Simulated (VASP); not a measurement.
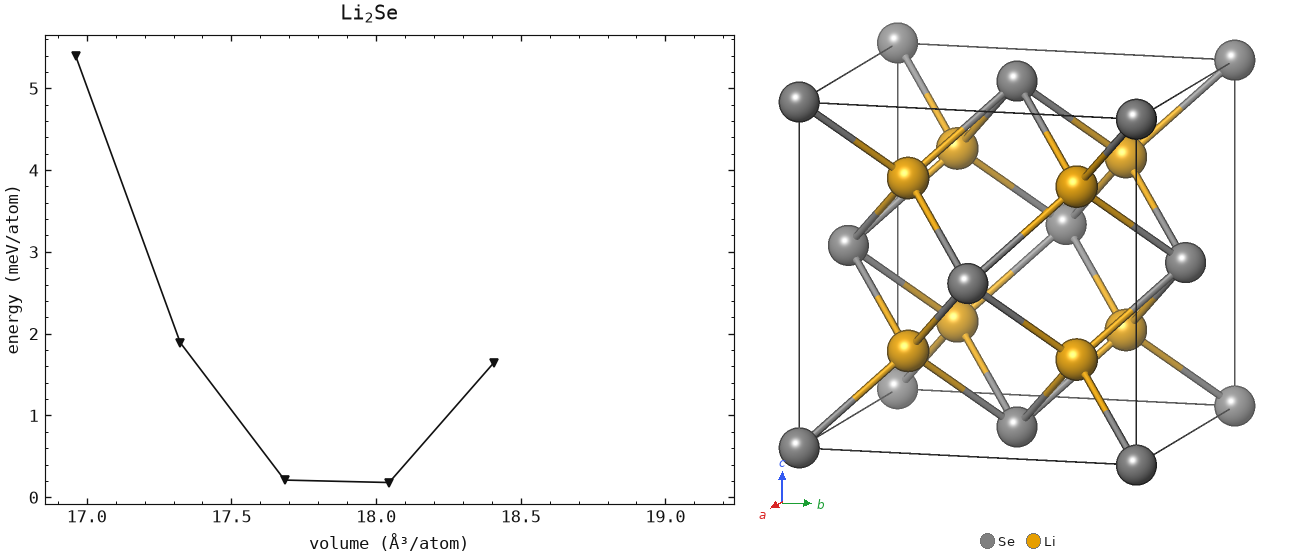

The picture above shows the energy against volume for Li₂Se, space group Fm-3m (No. 225). The conventional cell is drawn beside the plot.

Cell as given: a = 4.246 Å, b = 4.246 Å, c = 4.246 Å, α = 60.00°, β = 60.00°, γ = 60.00°; 3 atoms.

Calculation (VASP 6.6.1): plane-wave DFT, no spin polarisation; energies at scaled volumes of the given cell, shape and fractions fixed, counted from the fit's minimum, third-order Birch-Murnaghan fit. Level: rev-vdW-DF2.

| setting | value |
| --- | --- |
| k mesh | 8×8×8 |
| occupations | Gaussian |
| smearing width | 0.05 eV |
| potentials | VASP PAW PBE potentials, recommended, release 54 |
| wave cutoff | 520 eV |

The points at volume 18.77 Å³/atom and 19.13 Å³/atom are left out of the plot. What values does the calculation give there?

| volume (Å³/atom) | energy (meV/atom) |
| --- | --- |
| 18.77 | 4.46 |
| 19.13 | 8.50 |

Timing: the rev-vdW-DF2 equation of state behind this (3 atoms in its input) took 9.4 min of wall time on one MPI rank of Intel Xeon Platinum 8259CL (Skylake/Cascade Lake). The host was shared with other jobs, which can slow a run.
